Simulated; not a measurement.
# Magnetic order in a calculation of RbFeF₄

RbFeF₄ in the tetragonal space group P4/mmm. Collinear spins, PBEsol+U. Arrows show the moments; their direction in space is only a way to draw them. Other atoms are drawn small. Thin lines mark a cell that repeats in the calculation.

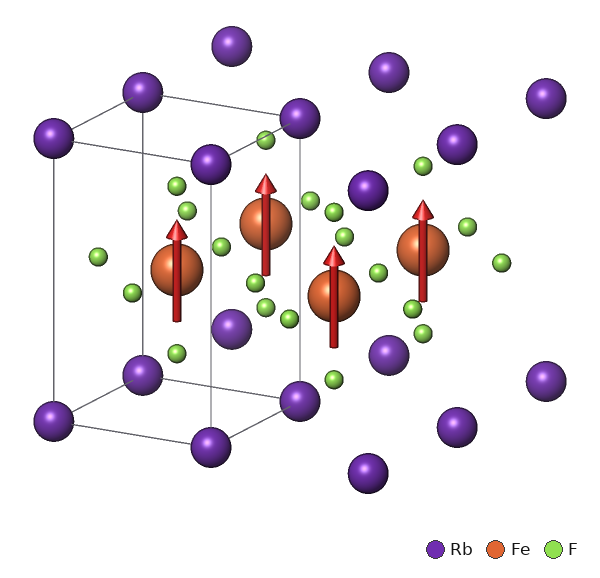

The Fe atoms carry 4.00 μB each, as the program attributes them to the atoms. Weaker moments, up to 0.14 μB on F, have no arrow. The cell that ran holds one such atom, so the moments of all Fe atoms are parallel by construction. Whether this order is the lowest in energy takes runs of other orders to tell.

Run time: 6.7 s on 4 threads of Arm Neoverse V1, shared host (SCF, PBEsol+U, spin-polarised, RbFeF4, 6 atoms, k-mesh 6×6×4, cutoff 420 eV).
